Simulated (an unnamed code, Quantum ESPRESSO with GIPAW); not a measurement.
## ScF3: NMR parameters from first principles

Wanted: NMR shieldings and quadrupolar couplings for each site of ScF3.

**The experiment.** The 19F shift is -36 ppm against CFCl3, in “NMR parameters in alkali, alkaline earth and rare earth fluorides from first principle calculations” (2011; arXiv:1105.1645).

Calculated with Quantum ESPRESSO with GIPAW 8.0dev (patched build); DFT, PBE, plane-wave PAW (pslibrary 1.0.0 recipes), scalar-relativistic, GIPAW; a patched development version of the program.

## (1) The structure

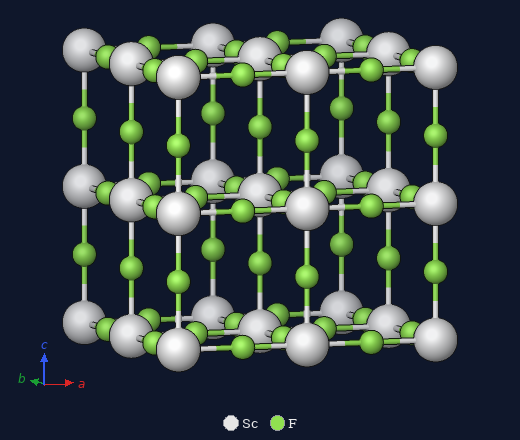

Start, viewed slightly off an axis; scandium white, fluorine green. 2×2×2 cells are drawn. Some periodic images of atoms are drawn too.

The cell is an entry of the Crystallography Open Database.

## (2) Self-consistent run

The shielding is a linear response of the occupied states, which this run provides. It is converged far beyond what an energy needs, since the response uses the wavefunctions themselves. No empty states are asked for: the response is solved without them. The mesh has a spacing of 0.40 Å⁻¹ at most. The PAW files were made with ld1.x from the pslibrary 1.0.0 recipes, with GIPAW reconstruction switched on.

Input file scf.in:

```
&control
  calculation = 'scf'
  prefix = 'x'
  outdir = './tmp/'
  pseudo_dir = './'
/
&system
  ibrav = 0
  nat = 4
  ntyp = 2
  ecutwfc = 60
  ecutrho = 410
  nbnd = 16
/
&electrons
  conv_thr = 1.0d-10
  mixing_beta = 0.7
  electron_maxstep = 100
/
ATOMIC_SPECIES
  Sc 44.956 Sc.pbe-spn-kjpaw_psl.1.0.0-gipaw.UPF
  F 18.998 F.pbe-n-kjpaw_psl.1.0.0-gipaw.UPF
CELL_PARAMETERS angstrom
  4.01245000 0.00000000 0.00000000
  0.00000000 4.01245000 0.00000000
  0.00000000 0.00000000 4.01245000
ATOMIC_POSITIONS crystal
  Sc 0.00000000 0.00000000 0.00000000
  F 0.00000000 0.00000000 0.50000000
  F 0.00000000 0.50000000 0.00000000
  F 0.50000000 0.00000000 0.00000000
K_POINTS automatic
  4 4 4 1 1 1
```

Started as:

```console
$ mpirun -np 2 pw.x -nk 2 -in scf.in > scf.out
```

The program printed:

```text
using ibrav=0 with symmetry is DISCOURAGED, use correct ibrav instead

     bravais-lattice index     =            0
     lattice parameter (alat)  =       7.5824  a.u.
     unit-cell volume          =     435.9388 (a.u.)^3
     number of atoms/cell      =            4
     number of atomic types    =            2
     number of electrons       =        32.00
     number of Kohn-Sham states=           16
     kinetic-energy cutoff     =      60.0000  Ry
     charge density cutoff     =     410.0000  Ry
     scf convergence threshold =      1.0E-10
     mixing beta               =       0.7000
     number of iterations used =            8  plain     mixing
     Exchange-correlation= SLA-PW-PBX-PBC
                           (   1   4   3   4   0   0   0)
[...]
Sc               11.00    44.95600     Sc( 1.00)
     F                 7.00    18.99800     F ( 1.00)

     48 Sym. Ops., with inversion, found
[...]
number of k points=     4
[...]
Dense  grid:    61349 G-vectors     FFT dimensions: (  50,  50,  50)

     Smooth grid:    27369 G-vectors     FFT dimensions: (  40,  40,  40)

     Check: negative core charge=   -0.000007

     Initial potential from superposition of free atoms

     starting charge      31.9974, renormalised to      32.0000
     Starting wfcs are   22 randomized atomic wfcs

     Self-consistent Calculation

     iteration #  1     ecut=    60.00 Ry     beta= 0.70
     Davidson diagonalization with overlap
     ethr =  1.00E-02,  avg # of iterations =  1.0

     total energy              =    -335.39488377 Ry
     estimated scf accuracy    <       0.65954589 Ry

     iteration #  2     ecut=    60.00 Ry     beta= 0.70
     Davidson diagonalization with overlap
     ethr =  2.06E-03,  avg # of iterations =  6.2

     total energy              =    -335.60405058 Ry
     estimated scf accuracy    <       0.71660258 Ry

     iteration #  3     ecut=    60.00 Ry     beta= 0.70
     Davidson diagonalization with overlap
     ethr =  2.06E-03,  avg # of iterations =  2.5

     total energy              =    -335.67156999 Ry
     estimated scf accuracy    <       0.06216225 Ry

[...]
total energy              =    -335.74898944 Ry
[...]
iteration # 31     ecut=    60.00 Ry     beta= 0.70
     Davidson diagonalization with overlap
     ethr =  2.57E-12,  avg # of iterations =  5.8

     total energy              =    -335.74898945 Ry
     estimated scf accuracy    <          1.7E-10 Ry

     iteration # 32     ecut=    60.00 Ry     beta= 0.70
     Davidson diagonalization with overlap
     ethr =  5.20E-13,  avg # of iterations =  5.0

     End of self-consistent calculation
     [one-electron energies left out]

!    total energy              =    -335.74898945 Ry
     total all-electron energy =     -2128.475933 Ry
     estimated scf accuracy    <          4.5E-11 Ry

     The total energy is the sum of the following terms:
     one-electron contribution =    -161.11904111 Ry
     hartree contribution      =      94.29433518 Ry
     xc contribution           =     -46.40492153 Ry
     ewald contribution        =    -128.71567231 Ry
     one-center paw contrib.   =     -93.80368968 Ry

     convergence has been achieved in  32 iterations
[...]
JOB DONE.
```

Wall time 66 s (2 MPI ranks of Arm Neoverse N1, shared host); peak memory 0.35 GiB.

It converged in 32 cycles to an estimated accuracy of 4e-11 Ry, on 4 irreducible k-points.

## (3) Magnetic response

A uniform field breaks periodicity, so gipaw.x applies it as a wave of small q and takes the limit. It solves for the first-order states, builds the induced current and gets the field at each nucleus by Biot–Savart; the PAW spheres add what the smooth waves miss near the nuclei. pawproj makes the reconstruction use the PAW data sets' own projectors.

Input file nmr.in:

```
&inputgipaw
  job = 'nmr'
  prefix = 'x'
  tmp_dir = './tmp/'
  restart_mode = 'from_scratch'
  verbosity = 'low'
  q_gipaw = 0.01
  spline_ps = .true.
  conv_threshold = 1.0d-14
  use_nmr_macroscopic_shape = .false.
  pawproj(1) = .true.
  pawproj(2) = .true.
/
```

Started as:

```console
$ mpirun -np 2 gipaw.x -in nmr.in > nmr.out
```

The program printed:

```text
[banner, memory and clock lines left out]
[a note of our patched build left out]

     Parallelizing q-star over 1 images

     IMPORTANT: XC functional enforced from input :
     Exchange-correlation= PBE
                           (   1   4   3   4   0   0   0)
     Any further DFT definition will be discarded
     Please, verify this is what you really want

     Check: negative core charge=   -0.000007
[...]
alpha_pv=     91.6923 eV

     spline_ps is .false., expect some extrapolation errors

     q-space interpolation up to    72.00 Rydberg

     GIPAW job: nmr
     NMR macroscopic correction: no
[...]
Computing the magnetic susceptibility     isolve=0    ethr=  0.1000E-13
     Starting from scratch
     k-point #    1 of     4      pool #  1    cpu time:       3.7
[...]
End of magnetic susceptibility calculation

     f-sum rule (1st term):
           -28.5634          0.0000          0.0000
             0.0000        -28.5634          0.0000
             0.0000          0.0000        -28.5634

     f-sum rule (2nd term):
            -1.4839          0.0000          0.0000
             0.0000         -1.4839          0.0000
             0.0000          0.0000         -1.4839

     f-sum rule (should be   -30.0564):
           -30.0473          0.0000          0.0000
             0.0000        -30.0473          0.0000
             0.0000          0.0000        -30.0473

[... susceptibilities left out ...]
     Contributions to the NMR chemical shifts: -------------------------------

     Macroscopic shape contribution in ppm:                    0.00
             0.0000          0.0000          0.0000
             0.0000          0.0000          0.0000
             0.0000          0.0000          0.0000

     Core contribution in ppm:

     Atom  1  Sc  pos: (  0.000000  0.000000  0.000000)  core sigma:        1337.12
     Atom  2  F   pos: (  0.000000  0.000000  0.500000)  core sigma:         306.42
     Atom  3  F   pos: (  0.000000  0.500000  0.000000)  core sigma:         306.42
     Atom  4  F   pos: (  0.500000  0.000000  0.000000)  core sigma:         306.42

     Bare contribution in ppm:

     Atom  1  Sc  pos: (  0.000000  0.000000  0.000000)  bare sigma:          30.19
[...]
Atom  2  F   pos: (  0.000000  0.000000  0.500000)  bare sigma:          53.67
[...]
Atom  3  F   pos: (  0.000000  0.500000  0.000000)  bare sigma:          53.67
[...]
Atom  4  F   pos: (  0.500000  0.000000  0.000000)  bare sigma:          53.67
[...]
Diamagnetic contribution in ppm:

     Atom  1  Sc  pos: (  0.000000  0.000000  0.000000)  dia sigma:         -10.48
[...]
Atom  2  F   pos: (  0.000000  0.000000  0.500000)  dia sigma:          43.23
[...]
Atom  3  F   pos: (  0.000000  0.500000  0.000000)  dia sigma:          43.23
[...]
Atom  4  F   pos: (  0.500000  0.000000  0.000000)  dia sigma:          43.23
[...]
Paramagnetic contribution in ppm:

     Atom  1  Sc  pos: (  0.000000  0.000000  0.000000)  para sigma:        -125.11
[...]
Atom  2  F   pos: (  0.000000  0.000000  0.500000)  para sigma:           3.72
[...]
Atom  3  F   pos: (  0.000000  0.500000  0.000000)  para sigma:           3.72
[...]
Atom  4  F   pos: (  0.500000  0.000000  0.000000)  para sigma:           3.72
[...]
Paramagnetic US occ-occ contribution in ppm:

     Atom  1  Sc  pos: (  0.000000  0.000000  0.000000)  para_oo sigma:          -7.47
[...]
Atom  2  F   pos: (  0.000000  0.000000  0.500000)  para_oo sigma:           4.74
[...]
Atom  3  F   pos: (  0.000000  0.500000  0.000000)  para_oo sigma:           4.74
[...]
Atom  4  F   pos: (  0.500000  0.000000  0.000000)  para_oo sigma:           4.74
[...]
Paramagnetic US L_R Q_R contribution in ppm:

     Atom  1  Sc  pos: (  0.000000  0.000000  0.000000)  para_lq sigma:        -374.16
[...]
Atom  2  F   pos: (  0.000000  0.000000  0.500000)  para_lq sigma:        -320.74
[...]
Atom  3  F   pos: (  0.000000  0.500000  0.000000)  para_lq sigma:        -320.74
[...]
Atom  4  F   pos: (  0.500000  0.000000  0.000000)  para_lq sigma:        -320.74
[...]
Total NMR chemical shifts in ppm: ---------------------------------------
     (adopting the Simpson convention for anisotropy and asymmetry)-----------

     Atom  1  Sc  pos: (  0.000000  0.000000  0.000000)  Total sigma:         850.09
           850.0876          0.0000         -0.0000
            -0.0000        850.0876          0.0000
             0.0000          0.0000        850.0876

     Sc      1    anisotropy:     -0.00    eta:    0.0000
[...]
Atom  2  F   pos: (  0.000000  0.000000  0.500000)  Total sigma:          91.03
           -59.8032         -0.0000          0.0000
             0.0000        -59.8032         -0.0000
            -0.0000         -0.0000        392.7033

     F       2    anisotropy:    452.51    eta:    0.0000
[...]
Atom  3  F   pos: (  0.000000  0.500000  0.000000)  Total sigma:          91.03
[... its tensor is left out ...]
     Atom  4  F   pos: (  0.500000  0.000000  0.000000)  Total sigma:          91.03
[... its tensor is left out ...]
```

Run time: 3.5 min. Hardware: 2 MPI ranks; peak memory 0.27 GiB; 5 min of CPU time.

The f-sum rule is met to 0.0091 of 30.1 (0.03 %). Converged shieldings require that this miss be small, but a small miss does not prove them.

From the symmetric part of each tensor, with principal values σ11 ≤ σ22 ≤ σ33: σ_iso is their mean, the span is σ33 − σ11 and the skew 3(σ_iso − σ22)/span. (gipaw.x prints an anisotropy in another convention.)

```
site  atom no.  atoms in cell  σ_iso (ppm)  span (ppm)  skew
  Sc         1              1          850           0     -
   F         2              3         91.0       452.5  1.00
```

The macroscopic shape term is switched off. For a spherical sample the valence susceptibility of this run would add about 5 ppm to every site, a rough estimate, since the susceptibility converges slowly and lacks part of the PAW terms. Differences within the crystal don't depend on it, but shieldings of different compounds can't be compared to better than a few ppm without it.

Sc sits on cubic site symmetry, where the tensor must be isotropic. An axis of order three or more runs through F, so two principal values coincide and the skew is ±1. In this run the largest span is that of F (site symmetry 4/mmm), with principal values -59.8, -59.8 and 392.7 ppm.

The quadrupolar nuclei (45Sc) sit on sites where the field gradient vanishes by symmetry, so they have no quadrupolar coupling.

## (4) From shieldings to shifts

Covalently bonded atoms count as neighbours within 1.18 times the sum of their radii. Otherwise a cation's neighbours lie within 1.2 times its shortest bond (1.3 for large cations, each anion's radius taken off where they differ), and an anion's are the cations that count it.

```
site  atom no.  atoms in cell  surroundings  bonds (Å)  σ_iso (ppm)
  Sc         1              1          ScF6      2.006          850
   F         2              3  bound to Sc2      2.006         91.0
```

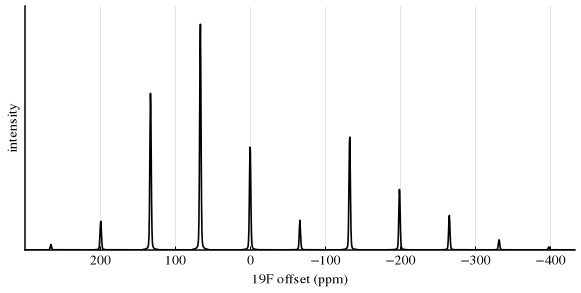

Simulated spectrum: 19F MAS at 25 kHz, 9.4 T (376.7 MHz), lines broadened by 2 ppm; the axis counts ppm from the isotropic position of F, as −Δσ; rigid lattice, with dipolar and J couplings left out. Lines over 1.5 % of the strongest (ppm: area): 265.4: 0.02, 199.1: 0.13, 132.7: 0.70, 66.4: 1.00, 0.0: 0.47, -66.4: 0.13, -132.7: 0.52, -199.1: 0.27, -265.4: 0.15, -331.8: 0.05. Spinning sidebands lie 66.4 ppm apart.

## (5) What the settings change

Each row names what was changed: another mesh tests the sampling of the zone; another cell volume at fixed fractional coordinates shows the pull of bond length; another cutoff tests the basis.

Changes of σ_iso (ppm) against the run above (PBE, cutoffs 60 and 410 Ry, mesh 4×4×4, 6.7 min). Times are CPU times of pw.x and gipaw.x together, on 2 MPI ranks of Arm Neoverse N1, shared host; on a shared host they are rough. A run is marked as doubtful where the f-sum miss passes 0.015 electrons, or that much for each three atoms in larger cells (with Tl, Pb, Hg, Bi or Sn a third of that, or a mesh spacing over 0.26 Å⁻¹), or where the susceptibility is unphysically large.

```
                           run  CPU time  f-sum miss     Sc      F
                    mesh 5×5×5    14 min      0.0074   +2.1   +0.8
           mesh 2×2×2 (marked)   3.7 min        0.61  -62.7  -34.4
                volume × 1.040   5.7 min      0.0078   +5.3   -4.2
cutoffs 45 and 410 Ry (marked)   4.3 min       0.023   -0.3   -1.4
```

The largest move is -62.7 ppm, on Sc, from mesh 2×2×2.

## (6) Comparison with the measured values

Without a fitted line the measured shift still tests the calculation: for an exact theory σ + δ is one number for all compounds of a nucleus, up to the shape term, which is left out of σ and differs by some ppm between compounds.

```
nucleus, site  σ_iso (ppm)  measured δ (ppm)  σ + δ (ppm)  σ + δ of other compounds, same level
       19F, F         91.0               -36         55.0                            CaF2 104.0
```

## (7) Outcome

```
19F shielding without shape term  : 91.0 ppm
45Sc shielding without shape term : 850 ppm
```

What this shows: 19F has one site (bound to Sc2), with isotropic shielding 91.0 ppm (shape term left out). A shift needs a reference, δ = σ_ref − σ, fixed on measured compounds; for 19F of this kind at this level too few were at hand, or they scattered too widely about a line, so none is given. For 19F, σ + δ is 55.0 ppm here and 104.0 ppm in CaF2: with that reference and slope one the shift would be off by +49.0 ppm. Going to mesh 5×5×5 changes no isotropic shielding by more than 2.1 ppm, a first measure of the error left in that respect. A higher cutoff was not carried through on these files. Semilocal functionals place the empty 3d states of Sc too low, which is known to deshield neighbouring F too much. This build of gipaw.x prints that it is not audited and that its numbers are no references by themselves. It also reports spline_ps as false although the input sets it; why was not traced.

[Banner, clock, file and message-heading lines were taken out of the pw.x and gipaw.x logs.]

[Logs are printed without paths, hosts, clocks, repeated set-up lines and the standing remarks that a program may print on its own settings, such as how far it seeks lower states.]

[Hosts, paths, dates, database ids (printed as entryN), source tags and the programs' standing remarks are cut or masked in the printed files.]

[Where no reference line passes its bar on scatter, no shift is given, so a measured shift of this compound may stand uncompared.]
